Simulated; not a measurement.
**Molecular dynamics of GaSb (part 1 of 4)**

GaSb (16 atoms in the cell), computed with DFT, PBE, plane waves, PAW, no spin polarisation.

The structure derives from an entry of the Crystallography Open Database. The geometry comes from this level: r2SCAN. It belongs to a series of runs on one base structure; here: npt_langevin at 200 K. Figures and captions count atoms from 1; the log counts them from 0 in places.

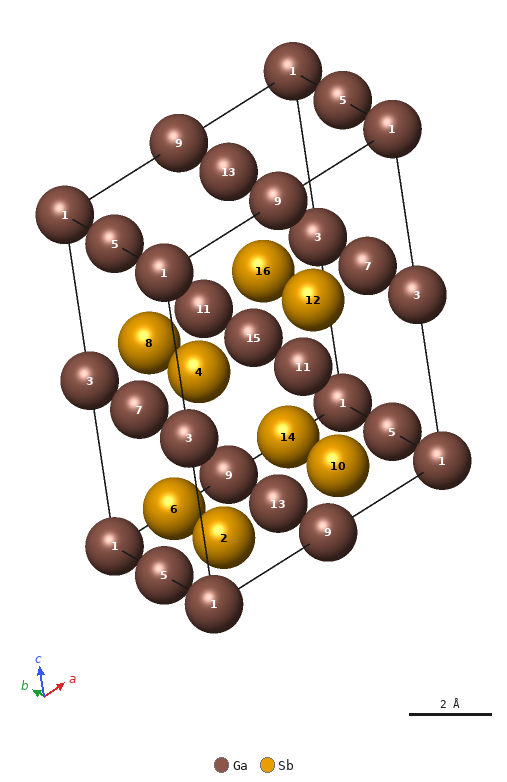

Fig. 1: The structure as given in the input (spheres-only view of the cell of the calculation, seen slightly off an axis; atoms are numbered from 1 in the order of the input). An atom can appear more than once, as a periodic image.

## Input file
```yaml
crystal:
  lattice:
    - [0.0, 6.1317696443, 6.1317696443]
    - [6.1317696443, 0.0, 6.1317696443]
    - [6.1317696443, 6.1317696443, 0.0]
  atoms:
    - { symbol: Ga, position: [0.0, 0.0, 0.0] }
    - { symbol: Sb, position: [0.125, 0.125, 0.125] }
    - { symbol: Ga, position: [0.0, 0.0, 0.5] }
    - { symbol: Sb, position: [0.125, 0.125, 0.625] }
    - { symbol: Ga, position: [0.0, 0.5, 0.0] }
    - { symbol: Sb, position: [0.125, 0.625, 0.125] }
    - { symbol: Ga, position: [0.0, 0.5, 0.5] }
    - { symbol: Sb, position: [0.125, 0.625, 0.625] }
    - { symbol: Ga, position: [0.5, 0.0, 0.0] }
    - { symbol: Sb, position: [0.625, 0.125, 0.125] }
    - { symbol: Ga, position: [0.5, 0.0, 0.5] }
    - { symbol: Sb, position: [0.625, 0.125, 0.625] }
    - { symbol: Ga, position: [0.5, 0.5, 0.0] }
    - { symbol: Sb, position: [0.625, 0.625, 0.125] }
    - { symbol: Ga, position: [0.5, 0.5, 0.5] }
    - { symbol: Sb, position: [0.625, 0.625, 0.625] }
kpoints:
  mp_grid: { grid: [2, 2, 2] }
hamiltonian:
  xc: pbe
scf:
  occupations: { method: fermi_dirac, width: 0.02 }
md:
  ensemble: npt_langevin
  temperature: 200
  timestep: 2.0
  n_steps: 40
  initial_velocities: maxwell_boltzmann
  seed: 8761
```

Machine: 4 threads of Arm Neoverse V1, 24 GiB of memory available, shared host.

Run as:
```bash
dft run input.yaml --threads 4 --pin off --max-ram 3686MiB --backend cpu --events-out ev --progress --plain --runs-dir out
```

## Log
```
Warning: md: disabling space-group detection — thermal motion breaks the input geometry's symmetry, so no spatial operation reduces the k-mesh or symmetrises the density; time reversal is kept, so that k and −k are solved as one point where they differ and the mesh holds both, and exact exchange and, on two spinor components, a DFT+U term hold to it where the run has them: on two components no moment then forms, and a state that bears one, which a typed moment (crystal.atoms[].spin; refused beside efield: under a hybrid functional) reaches, can lie lower, under hf by electronvolts; crystal.symmetry.detect: false (a key that needs symmetry detection or time reversal refuses this as the deck is read) with time_reversal: false beside it drops time reversal too
Engine: dft, aarch64-unknown-linux-gnu
Pseudopotentials: kind: paw
Pseudopotential: Ga, paw, valence charge 13, recommended cutoff 420 eV (normal), Ga.paw
Pseudopotential: Sb, paw, valence charge 15, recommended cutoff 420 eV (normal), Sb.paw
Functional definition: PBE
  parameter kappa = 0.804
  parameter beta = 0.06672455060314922
  exchange = pbe_x(kappa = kappa, mu = beta*pi^2/3)
  correlation = pbe_c(beta = beta)
Crystal: 16 atoms, lattice volume = 461.092 Å³
Basis set: ecut = 420 eV (smoothed over ±3.0 %; plane waves to 437.0 eV, density to 1747.9 eV), 9577 PW (Γ), exchange–correlation on 120×120×120 points (8 copies of the dense FFT grid, shifted against one another)
Bands: 135, of which v1, the nominal top of the filled ones, is band 112 counted from 1 (111 counted from 0)
Symmetry: 1 space group operations
k-points: 8
Non-local potential: Ga, projectors of the file, l = 0: 2, l = 1: 2, l = 2: 3, l = 3: 1
Non-local potential: Sb, projectors of the file, l = 0: 2, l = 1: 2, l = 2: 2, l = 3: 2
PAW form: soft (Blöchl's): semilocal exchange-correlation on the pseudo side does not see the compensation charge
PAW one-centre angular grid: Ga, 590 points (default); XC on 64 Gauss nodes
PAW one-centre angular grid: Sb, 590 points (default); XC on 64 Gauss nodes
Initial density: superposition of atomic densities (neutral atoms: chi_scale 0, normalization atom), corrected by the library's trained network
Initial wavefunctions: pseudopotential atomic-orbital guess
Functional: x = pbe(κ = 0.804, μ = 0.2195149727645171), c = pbe(β = 0.06672455060314922)
SCF iter   1: F=—  HF=-82141.065020 eV  |F-HF|=—  |Δ(HF+E_count)|=         —  Δρ=1.39e-3  dr2=5.38e-3  ethr=1.77e-3  ⟨swp⟩=6.0  Hψ=3947  notcnv=0  defer=8
preconditioner: auto → LDOS  [insulator: Δε(μ)=0.386 eV  Ē_g=13.774 eV  σ=0.020 eV  W_gap=0.71  n_scr=112 (ndim 8)  ℏωp=20.8 eV  f_vac=0.095  D(μ)=9.17/eV (n_scr^D=58)  ε∞_Penn≈3.3  β→1.0]
SCF iter   2: F=—  HF=-82141.056625 eV  |F-HF|=—  |Δ(HF+E_count)|=   8.39e-3  Δρ=1.32e-3  dr2=4.27e-3  ethr=2.40e-6  ⟨swp⟩=2.0  Hψ=2211  notcnv=0  defer=117
SCF iter   3: F=—  HF=-82141.053711 eV  |F-HF|=—  |Δ(HF+E_count)|=   2.91e-3  Δρ=2.34e-4  dr2=2.39e-4  ethr=1.91e-6  ⟨swp⟩=2.0  Hψ=1926  notcnv=0  defer=117
SCF iter   4: F=—  HF=-82141.053501 eV  |F-HF|=—  |Δ(HF+E_count)|=   2.11e-4  Δρ=1.23e-4  dr2=4.09e-5  ethr=1.07e-7  ⟨swp⟩=2.0  Hψ=1860  notcnv=0  defer=117
SCF iter   5: F=—  HF=-82141.053352 eV  |F-HF|=—  |Δ(HF+E_count)|=   1.49e-4  Δρ=2.09e-5  dr2=1.05e-6  ethr=1.83e-8  ⟨swp⟩=2.0  Hψ=1860  notcnv=0  defer=117
SCF iter   6: F=—  HF=-82141.053214 eV  |F-HF|=—  |Δ(HF+E_count)|=   1.38e-4  Δρ=3.07e-6  dr2=2.72e-8  ethr=4.70e-10  ⟨swp⟩=2.0  Hψ=1540  notcnv=0  defer=117
SCF iter   7: F=-82141.053214 eV  HF=-82141.053214 eV  |F-HF|=2.91e-10  |Δ(HF+E_count)|=   1.00e-8  Δρ=4.01e-7  dr2=7.68e-10  ethr=7.14e-12  ⟨swp⟩=4.0  Hψ=3587  notcnv=0
SCF 1 converged in 7 iterations: F = -82141.053214 eV  dr2 = 7.68e-10
  greatest PAW one-centre occupation: 0.995 electrons in one spin orbital (limit 2), on the Sb atom at site 7 (counted from 0), in its partial waves of l = 2
md step     0: t =     0.00 fs  T =   187.5 K  F+E_penalty+E_count = -82141.05321412 eV  E_kin = 0.387780 eV  conserved = -82140.77114463 eV  P_inst = 2.7238 GPa  V = 461.0919 Å³  selection 1  (7 SCF iters)
Crystal: 16 atoms, lattice volume = 461.267 Å³
Initial density: handed on by an earlier stage of this run
Initial wavefunctions: those handed on with the density
iter 1 solved again at ethr=1.82e-7 eV; its pass at ethr=3.10e-3 eV (dr2=4.08e-4 eV) is discarded
SCF iter   1: F=—  HF=-82141.054864 eV  |F-HF|=—  |Δ(HF+E_count)|=         —  Δρ=4.32e-4  dr2=3.56e-4  ethr=1.82e-7  ⟨swp⟩=7.2  Hψ=6037  notcnv=0  defer=11
preconditioner: auto → LDOS  [insulator: Δε(μ)=0.379 eV  Ē_g=13.760 eV  σ=0.020 eV  W_gap=0.67  n_scr=112 (ndim 8)  ℏωp=20.7 eV  f_vac=0.097  D(μ)=9.11/eV (n_scr^D=58)  ε∞_Penn≈3.3  β→1.0]
SCF iter   2: F=—  HF=-82141.054863 eV  |F-HF|=—  |Δ(HF+E_count)|=   4.45e-7  Δρ=1.38e-4  dr2=1.41e-4  ethr=1.59e-7  ⟨swp⟩=2.9  Hψ=2071  notcnv=0  defer=6
SCF iter   3: F=—  HF=-82141.054826 eV  |F-HF|=—  |Δ(HF+E_count)|=   3.68e-5  Δρ=3.90e-5  dr2=1.41e-5  ethr=6.31e-8  ⟨swp⟩=2.0  Hψ=1962  notcnv=0  defer=7
SCF iter   4: F=—  HF=-82141.054612 eV  |F-HF|=—  |Δ(HF+E_count)|=   2.15e-4  Δρ=9.59e-6  dr2=7.88e-7  ethr=6.28e-9  ⟨swp⟩=2.0  Hψ=1935  notcnv=0  defer=7
SCF iter   5: F=—  HF=-82141.054611 eV  |F-HF|=—  |Δ(HF+E_count)|=   1.27e-7  Δρ=3.49e-6  dr2=1.41e-7  ethr=3.52e-10  ⟨swp⟩=2.0  Hψ=1820  notcnv=0  defer=7
SCF iter   6: F=—  HF=-82141.054611 eV  |F-HF|=—  |Δ(HF+E_count)|=   1.72e-8  Δρ=2.01e-6  dr2=4.86e-8  ethr=6.28e-11  ⟨swp⟩=2.0  Hψ=1627  notcnv=0  defer=7
SCF iter   7: F=-82141.054611 eV  HF=-82141.054611 eV  |F-HF|=6.91e-9  |Δ(HF+E_count)|=   1.46e-8  Δρ=6.91e-7  dr2=8.16e-9  ethr=7.14e-12  ⟨swp⟩=2.6  Hψ=3697  notcnv=0
SCF 2 converged in 7 iterations: F = -82141.054611 eV  dr2 = 8.16e-9
  greatest PAW one-centre occupation: 0.995 electrons in one spin orbital (limit 2), on the Sb atom at site 1 (counted from 0), in its partial waves of l = 2
md step     1: t =     2.00 fs  T =   172.1 K  F+E_penalty+E_count = -82141.05461138 eV  E_kin = 0.356003 eV  conserved = -82140.77111381 eV  P_inst = 2.7046 GPa  V = 461.2670 Å³  selection 1  (7 SCF iters)
[... from here on the SCF iterations and repeated set-up lines of each step are left out, up to the last step ...]
SCF 3 converged in 7 iterations: F = -82141.059447 eV  dr2 = 6.66e-9
md step     2: t =     4.00 fs  T =   169.3 K  F+E_penalty+E_count = -82141.05944666 eV  E_kin = 0.350157 eV  conserved = -82140.77114196 eV  P_inst = 2.6615 GPa  V = 461.8276 Å³  selection 1  (7 SCF iters)
SCF 4 converged in 7 iterations: F = -82141.069011 eV  dr2 = 4.33e-9
md step     3: t =     6.00 fs  T =   179.9 K  F+E_penalty+E_count = -82141.06901067 eV  E_kin = 0.372104 eV  conserved = -82140.77123075 eV  P_inst = 2.5741 GPa  V = 462.8778 Å³  selection 1  (7 SCF iters)
SCF 5 converged in 7 iterations: F = -82141.080892 eV  dr2 = 2.66e-9
md step     4: t =     8.00 fs  T =   168.1 K  F+E_penalty+E_count = -82141.08089180 eV  E_kin = 0.347743 eV  conserved = -82140.77126075 eV  P_inst = 2.4243 GPa  V = 464.3041 Å³  selection 1  (7 SCF iters)
SCF 6 converged in 4 iterations: F = -82141.091975 eV  dr2 = 1.49e-8
md step     5: t =    10.00 fs  T =   185.5 K  F+E_penalty+E_count = -82141.09197502 eV  E_kin = 0.383701 eV  conserved = -82140.77130497 eV  P_inst = 2.2582 GPa  V = 465.9323 Å³  selection 1  (4 SCF iters)
SCF 7 converged in 4 iterations: F = -82141.102009 eV  dr2 = 1.29e-8
md step     6: t =    12.00 fs  T =   181.6 K  F+E_penalty+E_count = -82141.10200940 eV  E_kin = 0.375580 eV  conserved = -82140.77134256 eV  P_inst = 2.0582 GPa  V = 467.7686 Å³  selection 1  (4 SCF iters)
SCF 8 converged in 4 iterations: F = -82141.109935 eV  dr2 = 1.42e-8
md step     7: t =    14.00 fs  T =   170.9 K  F+E_penalty+E_count = -82141.10993479 eV  E_kin = 0.353447 eV  conserved = -82140.77128590 eV  P_inst = 1.8489 GPa  V = 469.6918 Å³  selection 1  (4 SCF iters)
SCF 9 converged in 6 iterations: F = -82141.116508 eV  dr2 = 6.59e-9
md step     8: t =    16.00 fs  T =   152.9 K  F+E_penalty+E_count = -82141.11650835 eV  E_kin = 0.316294 eV  conserved = -82140.77136617 eV  P_inst = 1.6249 GPa  V = 471.7611 Å³  selection 1  (6 SCF iters)
SCF 10 converged in 6 iterations: F = -82141.120851 eV  dr2 = 4.04e-9
md step     9: t =    18.00 fs  T =   159.8 K  F+E_penalty+E_count = -82141.12085139 eV  E_kin = 0.330527 eV  conserved = -82140.77133128 eV  P_inst = 1.4039 GPa  V = 473.9668 Å³  selection 1  (6 SCF iters)
SCF 11 converged in 6 iterations: F = -82141.121975 eV  dr2 = 8.22e-9
md step    10: t =    20.00 fs  T =   142.7 K  F+E_penalty+E_count = -82141.12197487 eV  E_kin = 0.295026 eV  conserved = -82140.77131350 eV  P_inst = 1.1772 GPa  V = 476.1800 Å³  selection 1  (6 SCF iters)
SCF 12 converged in 5 iterations: F = -82141.121507 eV  dr2 = 1.00e-9
md step    11: t =    22.00 fs  T =   130.0 K  F+E_penalty+E_count = -82141.12150674 eV  E_kin = 0.268936 eV  conserved = -82140.77139808 eV  P_inst = 0.9405 GPa  V = 478.5732 Å³  selection 1  (5 SCF iters)
SCF 13 converged in 6 iterations: F = -82141.119025 eV  dr2 = 1.81e-9
md step    12: t =    24.00 fs  T =   134.4 K  F+E_penalty+E_count = -82141.11902462 eV  E_kin = 0.277868 eV  conserved = -82140.77142689 eV  P_inst = 0.6967 GPa  V = 481.1831 Å³  selection 1  (6 SCF iters)
SCF 14 converged in 5 iterations: F = -82141.113196 eV  dr2 = 1.31e-8
md step    13: t =    26.00 fs  T =   127.6 K  F+E_penalty+E_count = -82141.11319553 eV  E_kin = 0.263972 eV  conserved = -82140.77138833 eV  P_inst = 0.4524 GPa  V = 483.8230 Å³  selection 1  (5 SCF iters)
SCF 15 converged in 4 iterations: F = -82141.104795 eV  dr2 = 1.46e-8
md step    14: t =    28.00 fs  T =   115.3 K  F+E_penalty+E_count = -82141.10479512 eV  E_kin = 0.238486 eV  conserved = -82140.77135914 eV  P_inst = 0.2168 GPa  V = 486.4124 Å³  selection 1  (4 SCF iters)
SCF 16 converged in 10 iterations: F = -82141.094260 eV  dr2 = 1.39e-8
md step    15: t =    30.00 fs  T =   118.3 K  F+E_penalty+E_count = -82141.09426028 eV  E_kin = 0.244639 eV  conserved = -82140.77140292 eV  P_inst = -0.0110 GPa  V = 489.0586 Å³  selection 2  (10 SCF iters)
SCF 17 converged in 6 iterations: F = -82141.080646 eV  dr2 = 4.95e-9
md step    16: t =    32.00 fs  T =   109.8 K  F+E_penalty+E_count = -82141.08064646 eV  E_kin = 0.227094 eV  conserved = -82140.77139898 eV  P_inst = -0.2436 GPa  V = 491.7810 Å³  selection 2  (6 SCF iters)
SCF 18 converged in 5 iterations: F = -82141.064822 eV  dr2 = 2.61e-9
md step    17: t =    34.00 fs  T =   113.2 K  F+E_penalty+E_count = -82141.06482222 eV  E_kin = 0.234152 eV  conserved = -82140.77134434 eV  P_inst = -0.4598 GPa  V = 494.4447 Å³  selection 2  (5 SCF iters)
SCF 19 converged in 6 iterations: F = -82141.047989 eV  dr2 = 6.77e-9
md step    18: t =    36.00 fs  T =   108.5 K  F+E_penalty+E_count = -82141.04798938 eV  E_kin = 0.224477 eV  conserved = -82140.77131993 eV  P_inst = -0.6661 GPa  V = 497.0036 Å³  selection 2  (6 SCF iters)
SCF 20 converged in 6 iterations: F = -82141.030037 eV  dr2 = 1.54e-9
md step    19: t =    38.00 fs  T =   113.2 K  F+E_penalty+E_count = -82141.03003687 eV  E_kin = 0.234026 eV  conserved = -82140.77126666 eV  P_inst = -0.8534 GPa  V = 499.4324 Å³  selection 2  (6 SCF iters)
SCF 21 converged in 6 iterations: F = -82141.010688 eV  dr2 = 5.84e-9
md step    20: t =    40.00 fs  T =   117.1 K  F+E_penalty+E_count = -82141.01068849 eV  E_kin = 0.242203 eV  conserved = -82140.77126261 eV  P_inst = -1.0282 GPa  V = 501.7540 Å³  selection 2  (6 SCF iters)
SCF 22 converged in 6 iterations: F = -82140.990445 eV  dr2 = 1.17e-9
md step    21: t =    42.00 fs  T =   112.6 K  F+E_penalty+E_count = -82140.99044544 eV  E_kin = 0.232864 eV  conserved = -82140.77118369 eV  P_inst = -1.1910 GPa  V = 503.9222 Å³  selection 2  (6 SCF iters)
SCF 23 converged in 6 iterations: F = -82140.970811 eV  dr2 = 8.58e-10
md step    22: t =    44.00 fs  T =   123.6 K  F+E_penalty+E_count = -82140.97081103 eV  E_kin = 0.255553 eV  conserved = -82140.77111081 eV  P_inst = -1.3197 GPa  V = 505.7669 Å³  selection 2  (6 SCF iters)
SCF 24 converged in 4 iterations: F = -82140.950781 eV  dr2 = 6.28e-9
md step    23: t =    46.00 fs  T =   128.2 K  F+E_penalty+E_count = -82140.95078150 eV  E_kin = 0.265064 eV  conserved = -82140.77110660 eV  P_inst = -1.4334 GPa  V = 507.4081 Å³  selection 2  (4 SCF iters)
SCF 25 converged in 4 iterations: F = -82140.930718 eV  dr2 = 1.01e-8
md step    24: t =    48.00 fs  T =   122.4 K  F+E_penalty+E_count = -82140.93071836 eV  E_kin = 0.253078 eV  conserved = -82140.77107455 eV  P_inst = -1.5411 GPa  V = 508.9308 Å³  selection 2  (4 SCF iters)
SCF 26 converged in 4 iterations: F = -82140.912936 eV  dr2 = 1.20e-8
md step    25: t =    50.00 fs  T =   112.1 K  F+E_penalty+E_count = -82140.91293641 eV  E_kin = 0.231914 eV  conserved = -82140.77103203 eV  P_inst = -1.6307 GPa  V = 510.1830 Å³  selection 2  (4 SCF iters)
SCF 27 converged in 4 iterations: F = -82140.896795 eV  dr2 = 1.12e-8
md step    26: t =    52.00 fs  T =   130.4 K  F+E_penalty+E_count = -82140.89679504 eV  E_kin = 0.269728 eV  conserved = -82140.77104772 eV  P_inst = -1.6931 GPa  V = 511.2325 Å³  selection 2  (4 SCF iters)
SCF 28 converged in 6 iterations: F = -82140.884719 eV  dr2 = 1.03e-8
md step    27: t =    54.00 fs  T =   116.4 K  F+E_penalty+E_count = -82140.88471886 eV  E_kin = 0.240692 eV  conserved = -82140.77097617 eV  P_inst = -1.7493 GPa  V = 511.9758 Å³  selection 2  (6 SCF iters)
SCF 29 converged in 6 iterations: F = -82140.878592 eV  dr2 = 3.79e-9
md step    28: t =    56.00 fs  T =   117.6 K  F+E_penalty+E_count = -82140.87859157 eV  E_kin = 0.243191 eV  conserved = -82140.77097621 eV  P_inst = -1.7715 GPa  V = 512.2943 Å³  selection 2  (6 SCF iters)
SCF 30 converged in 5 iterations: F = -82140.873631 eV  dr2 = 1.95e-9
md step    29: t =    58.00 fs  T =   123.5 K  F+E_penalty+E_count = -82140.87363107 eV  E_kin = 0.255450 eV  conserved = -82140.77099902 eV  P_inst = -1.7820 GPa  V = 512.4728 Å³  selection 2  (5 SCF iters)
SCF 31 converged in 6 iterations: F = -82140.866919 eV  dr2 = 4.32e-9
md step    30: t =    60.00 fs  T =   141.7 K  F+E_penalty+E_count = -82140.86691940 eV  E_kin = 0.292988 eV  conserved = -82140.77103738 eV  P_inst = -1.7846 GPa  V = 512.6358 Å³  selection 2  (6 SCF iters)
SCF 32 converged in 5 iterations: F = -82140.862627 eV  dr2 = 1.19e-9
md step    31: t =    62.00 fs  T =   133.5 K  F+E_penalty+E_count = -82140.86262704 eV  E_kin = 0.276193 eV  conserved = -82140.77104643 eV  P_inst = -1.7780 GPa  V = 512.5003 Å³  selection 2  (5 SCF iters)
SCF 33 converged in 5 iterations: F = -82140.862719 eV  dr2 = 7.20e-10
md step    32: t =    64.00 fs  T =   128.7 K  F+E_penalty+E_count = -82140.86271897 eV  E_kin = 0.266160 eV  conserved = -82140.77106099 eV  P_inst = -1.7477 GPa  V = 512.0202 Å³  selection 2  (5 SCF iters)
SCF 34 converged in 4 iterations: F = -82140.864554 eV  dr2 = 1.45e-8
md step    33: t =    66.00 fs  T =   127.9 K  F+E_penalty+E_count = -82140.86455416 eV  E_kin = 0.264459 eV  conserved = -82140.77105560 eV  P_inst = -1.7089 GPa  V = 511.4314 Å³  selection 2  (4 SCF iters)
SCF 35 converged in 4 iterations: F = -82140.867535 eV  dr2 = 1.15e-8
md step    34: t =    68.00 fs  T =   128.1 K  F+E_penalty+E_count = -82140.86753516 eV  E_kin = 0.264909 eV  conserved = -82140.77107196 eV  P_inst = -1.6634 GPa  V = 510.7491 Å³  selection 2  (4 SCF iters)
SCF 36 converged in 5 iterations: F = -82140.873891 eV  dr2 = 2.21e-9
md step    35: t =    70.00 fs  T =   107.3 K  F+E_penalty+E_count = -82140.87389123 eV  E_kin = 0.221849 eV  conserved = -82140.77108329 eV  P_inst = -1.6085 GPa  V = 509.7961 Å³  selection 2  (5 SCF iters)
SCF 37 converged in 5 iterations: F = -82140.884792 eV  dr2 = 1.01e-9
md step    36: t =    72.00 fs  T =   113.5 K  F+E_penalty+E_count = -82140.88479155 eV  E_kin = 0.234793 eV  conserved = -82140.77109960 eV  P_inst = -1.5209 GPa  V = 508.5253 Å³  selection 2  (5 SCF iters)
SCF 38 converged in 4 iterations: F = -82140.898219 eV  dr2 = 1.11e-8
md step    37: t =    74.00 fs  T =   115.9 K  F+E_penalty+E_count = -82140.89821896 eV  E_kin = 0.239733 eV  conserved = -82140.77112398 eV  P_inst = -1.4234 GPa  V = 507.0904 Å³  selection 2  (4 SCF iters)
SCF 39 converged in 5 iterations: F = -82140.914856 eV  dr2 = 1.91e-9
md step    38: t =    76.00 fs  T =   101.9 K  F+E_penalty+E_count = -82140.91485642 eV  E_kin = 0.210780 eV  conserved = -82140.77114618 eV  P_inst = -1.3165 GPa  V = 505.4331 Å³  selection 2  (5 SCF iters)
SCF 40 converged in 5 iterations: F = -82140.933830 eV  dr2 = 2.07e-9
md step    39: t =    78.00 fs  T =   114.4 K  F+E_penalty+E_count = -82140.93382959 eV  E_kin = 0.236671 eV  conserved = -82140.77119494 eV  P_inst = -1.1781 GPa  V = 503.5196 Å³  selection 2  (5 SCF iters)
Crystal: 16 atoms, lattice volume = 501.515 Å³
iter 1 solved again at ethr=1.83e-7 eV; its pass at ethr=3.10e-3 eV (dr2=4.10e-4 eV) is discarded
```

Run time: the PBE dynamics run behind this (16 atoms in its input) took 5.4 min of wall time on 4 threads of Arm Neoverse V1. The machine was shared with other jobs. The program was a development build.
